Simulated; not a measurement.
Run report: CuSn3, single-point calculation

- system: CuSn3 (I4/mmm, 4 atoms in the cell)
- method: DFT PBEsol, scalar-relativistic, plane waves, PAW, no spin polarisation

The structure derives from a Materials Project entry. Figures and captions count atoms from 1; the log counts them from 0 in places.

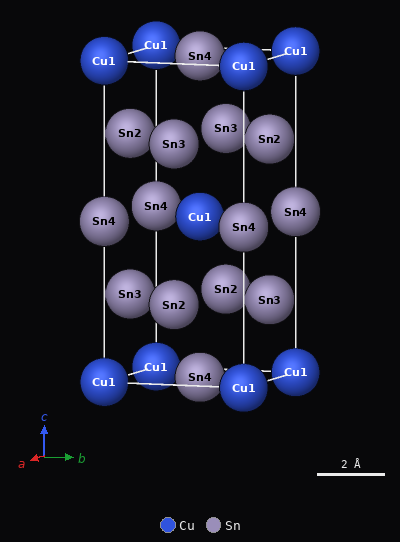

Figure 1. The structure as given in the input (spheres-only view of the cell 2 times as large as that of the calculation, set on its symmetry axes, seen slightly off an axis; atoms are numbered from 1 in the order of the input). An atom can appear more than once, as a periodic image.

Results in brief

- outcome: converged
- space group (tolerance 0.01 Å): I4/mmm (139)
- electrons treated: 61
- free energy: −24437.1322 eV
- Fermi energy: 10.726 eV
- gap on the k-point mesh: none (metallic)
- pressure: −4.27 GPa
- largest force (length of the vector): under 0.001 eV/Å
- hardware: 2 threads of Intel Xeon (Sapphire Rapids), 32 GiB of memory available, shared host
- wall time: 2.6 s (CPU time 4.9 s)
- peak memory: 0.49 GiB

Input file
```yaml
crystal:
  lattice:
    - [-2.239903, 2.239903, 4.870704]
    - [2.239903, -2.239903, 4.870704]
    - [2.239903, 2.239903, -4.870704]
  atoms:
    - { symbol: Cu, position: [0.0, 0.0, 0.0] }
    - { symbol: Sn, position: [0.75, 0.25, 0.5] }
    - { symbol: Sn, position: [0.25, 0.75, 0.5] }
    - { symbol: Sn, position: [0.5, 0.5, 0.0] }
basis:
  ecutwfc: 420
kpoints:
  mp_grid: { grid: [6, 6, 6] }
hamiltonian:
  xc: pbesol
scf:
  occupations: { method: gaussian, width: 0.1 }
output:
  forces: true
  stress: true
  eigenvalues: true
```

Launch command:
```bash
dft run input.yaml --threads 2 --pin off --max-ram 5120MiB --backend cpu --events-out ev --progress --plain --runs-dir out
```

The program's output
```
Engine: dft, x86_64-unknown-linux-gnu
Pseudopotentials: kind: paw
Pseudopotential: Cu, paw, valence charge 19, recommended cutoff 420 eV (normal), Cu.paw
Pseudopotential: Sn, paw, valence charge 14, recommended cutoff 420 eV (normal), Sn.paw
Functional definition: PBEsol
  exchange = pbesol_x
  correlation = pbesol_c
Crystal: 4 atoms, lattice volume = 97.749 Å³
Basis set: ecut = 420 eV, 1929 PW (Γ), exchange–correlation on 80×80×80 points (8 copies of the dense FFT grid, shifted against one another)
Bands: 37, of which v1, the nominal top of the filled ones, is band 31 counted from 1 (30 counted from 0)
Symmetry: 16 space group operations
Space group: I4/mmm (ITA 139), of the structure as read, at distance tolerance 4.6e-5 Å
k-points: 30 of 216
Non-local potential: Cu, projectors of the file, l = 0: 3, l = 1: 2, l = 2: 3, l = 3: 1
Non-local potential: Sn, projectors of the file, l = 0: 2, l = 1: 2, l = 2: 2, l = 3: 2
PAW form: soft (Blöchl's): semilocal exchange-correlation on the pseudo side does not see the compensation charge
PAW frozen core: Cu, regenerated for the run's functional, and the local potential with it (the file was generated under x = pbe(κ = 0.804, μ = 0.2195149727645171), c = pbe(β = 0.06672455060314922))
PAW frozen core: Sn, regenerated for the run's functional, and the local potential with it (the file was generated under x = pbe(κ = 0.804, μ = 0.2195149727645171), c = pbe(β = 0.06672455060314922))
PAW one-centre angular grid: Cu, 590 points (default); XC on 64 Gauss nodes
PAW one-centre angular grid: Sn, 590 points (default); XC on 64 Gauss nodes
Initial density: superposition of atomic densities (neutral atoms: chi_scale 0, normalization atom), corrected by the library's trained network
Initial wavefunctions: pseudopotential atomic-orbital guess
Functional: x = pbesol(κ = 0.804, μ = 0.12345679012345678), c = pbesol(β = 0.046)
SCF iter   1: F=—  HF=-24437.137017 eV  |F-HF|=—  |Δ(HF+E_count)|=         —  Δρ=5.51e-3  dr2=1.65e-2  ethr=1.77e-3  ⟨swp⟩=6.7  Hψ=4559  notcnv=0  defer=2
preconditioner: auto → Kerker (q_TF=auto, 2.522 Å⁻¹)  [metal: Δε(μ)=0.097 eV  Ē_g=16.623 eV  σ=0.100 eV  W_gap=0.44  n_scr=30 (ndim 8)  ℏωp=27.3 eV  f_vac=0.000  D(μ)=1.39/eV (n_scr^D=10)]
SCF iter   2: F=—  HF=-24437.132676 eV  |F-HF|=—  |Δ(HF+E_count)|=   4.34e-3  Δρ=1.15e-3  dr2=9.42e-4  ethr=2.70e-5  ⟨swp⟩=3.0  Hψ=2337  notcnv=0  defer=2
SCF iter   3: F=—  HF=-24437.132355 eV  |F-HF|=—  |Δ(HF+E_count)|=   3.21e-4  Δρ=6.53e-4  dr2=3.24e-4  ethr=1.54e-6  ⟨swp⟩=2.0  Hψ=1800  notcnv=0  defer=2
SCF iter   4: F=—  HF=-24437.132261 eV  |F-HF|=—  |Δ(HF+E_count)|=   9.46e-5  Δρ=1.32e-4  dr2=2.59e-5  ethr=5.32e-7  ⟨swp⟩=2.7  Hψ=1885  notcnv=0  defer=2
SCF iter   5: F=—  HF=-24437.132250 eV  |F-HF|=—  |Δ(HF+E_count)|=   1.05e-5  Δρ=5.92e-5  dr2=4.86e-6  ethr=4.24e-8  ⟨swp⟩=2.0  Hψ=1311  notcnv=0  defer=2
SCF iter   6: F=—  HF=-24437.132249 eV  |F-HF|=—  |Δ(HF+E_count)|=   1.09e-6  Δρ=9.22e-6  dr2=1.00e-7  ethr=7.96e-9  ⟨swp⟩=2.0  Hψ=1382  notcnv=0  defer=2
SCF iter   7: F=-24437.132249 eV  HF=-24437.132249 eV  |F-HF|=1.15e-8  |Δ(HF+E_count)|=   3.89e-8  Δρ=5.32e-6  dr2=2.61e-8  ethr=1.64e-10  ⟨swp⟩=8.9  Hψ=4322  notcnv=0
SCF 1 converged in 7 iterations: F = -24437.132249 eV  dr2 = 2.61e-8
  greatest PAW one-centre occupation: 1.000 electrons in one spin orbital (limit 2), on the Cu atom at site 0 (counted from 0), in its partial waves of l = 0
SCF converged after 7 iterations
Free energy (F): -24437.132249 eV
Harris-Foulkes:  -24437.132249 eV  (|F-HF|=1.15e-8)
Internal energy: -24437.125450 eV  (E = F + TS)
E sigma→0 (E₀):  -24437.128850 eV
Entropy (-TS):   -0.006799 eV (-1.700 meV/atom)
Fermi energy:    10.725520 eV
--- Per-component energies (eV) ---
  E_band       = -705.621576
  E_kinetic    = 857.545195
  E_local      = -7697.734375  (includes V_loc(G=0)·N_el)
  E_nonlocal   = 308.610750
  E_hartree    = 3875.944474
  E_xc         = -1224.827293
  E_vxc        = -403.030904  (∫ρ·V_xc dr)
  E_paw        = -13826.142327  (= ΣΔE_a)
  E_vpaw       = -1522.910822  (= ΣTr[D̂ρ^β])
  E_aug_tail   = 0.000238  (compensation charges beyond the density's cutoff)
  E_ewald      = -6731.582833
  E_core_change = 1.060721  (= ΣΔE_core)
  E_smearing   = -0.006799  (= −TS)
  E_closure    = 0.000000  (closes the sum)
  Σ components = -24437.132249   (vs F -24437.132249, Δ=0.00e0)
--- Forces (eV/Å), atoms counted from 1 ---
  atom   1  Cu    -0.00000000    -0.00000000     0.00000000
  atom   2  Sn     0.00000000    -0.00000000     0.00000000
  atom   3  Sn    -0.00000000    -0.00000000    -0.00000000
  atom   4  Sn     0.00000000     0.00000000    -0.00000000
  max |Σ_I F_I| component: 6.94e-18 eV/Å
--- Stress (GPa, compression-positive) ---
       -3.893869       0.000000       0.000000
        0.000000      -3.893869      -0.000000
        0.000000      -0.000000      -5.031795
  P = ⅓ Tr σ = -4.2732 GPa (-42.732 kbar)
--- Band table (eV; the first three rows and the last of 30) ---
  k-point 0: bands = ["-101.0035", "-58.5559", "-58.5559", "-58.5393", "-10.7838", "-10.6877", "-10.6681", "-10.6640", "-10.6640", "-10.6209", "-10.6209", "-10.6076", "-10.6020", "-10.5859", "-10.5160", "-10.4972", "-10.4972", "-10.4838", "-10.3903", "-0.0890", "5.6863", "7.1806", "7.2242", "8.0302", "8.0302", "8.1676", "8.4575", "8.7933", "9.7885", "9.7885", "10.6091", "10.6091", "11.1941", "12.2002", "12.2363", "15.2012", "15.2012"]
  k-point 1: bands = ["-101.0035", "-58.5559", "-58.5559", "-58.5394", "-10.7460", "-10.6766", "-10.6700", "-10.6608", "-10.6352", "-10.6295", "-10.6270", "-10.5896", "-10.5779", "-10.5757", "-10.5395", "-10.5220", "-10.5036", "-10.5029", "-10.4309", "0.3296", "5.6619", "5.6946", "7.1510", "7.9915", "8.1724", "8.2888", "8.6064", "8.6723", "8.9064", "9.4050", "9.5860", "11.6768", "11.9782", "13.8595", "14.0448", "14.0540", "15.8111"]
  k-point 2: bands = ["-101.0035", "-58.5559", "-58.5559", "-58.5393", "-10.7092", "-10.6750", "-10.6714", "-10.6564", "-10.6317", "-10.6245", "-10.6098", "-10.6043", "-10.5650", "-10.5490", "-10.5465", "-10.5371", "-10.5241", "-10.5206", "-10.4559", "1.5646", "4.4518", "5.0769", "6.5734", "7.4232", "8.0159", "8.2443", "8.5963", "8.6846", "8.6934", "8.8207", "9.6945", "9.8526", "14.1944", "14.6190", "15.4456", "16.2539", "17.3099"]
  k-point 29: bands = ["-101.0035", "-58.5559", "-58.5559", "-58.5394", "-10.7778", "-10.7331", "-10.7331", "-10.7207", "-10.6593", "-10.6421", "-10.5919", "-10.5730", "-10.5390", "-10.5390", "-10.5068", "-10.5068", "-10.4883", "-10.4800", "-10.3903", "1.0214", "2.2119", "6.6225", "8.0289", "8.0289", "8.3391", "8.4553", "8.4553", "8.4591", "8.7701", "9.9078", "13.5208", "13.5208", "13.5615", "13.5760", "14.7842", "16.0491", "16.0491"]
```

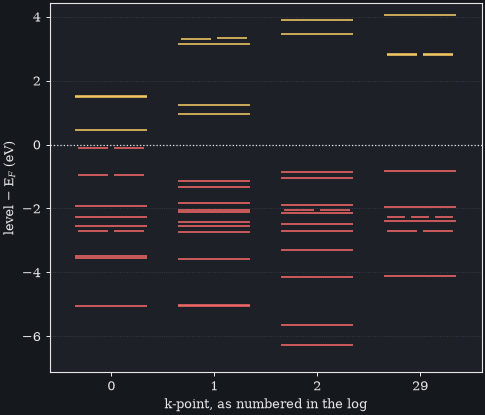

Figure 2. Kohn–Sham levels near the Fermi level (dotted) at the few k-points that the log prints; levels within 0.02 eV of each other stand side by side. The system is metallic on the full mesh.
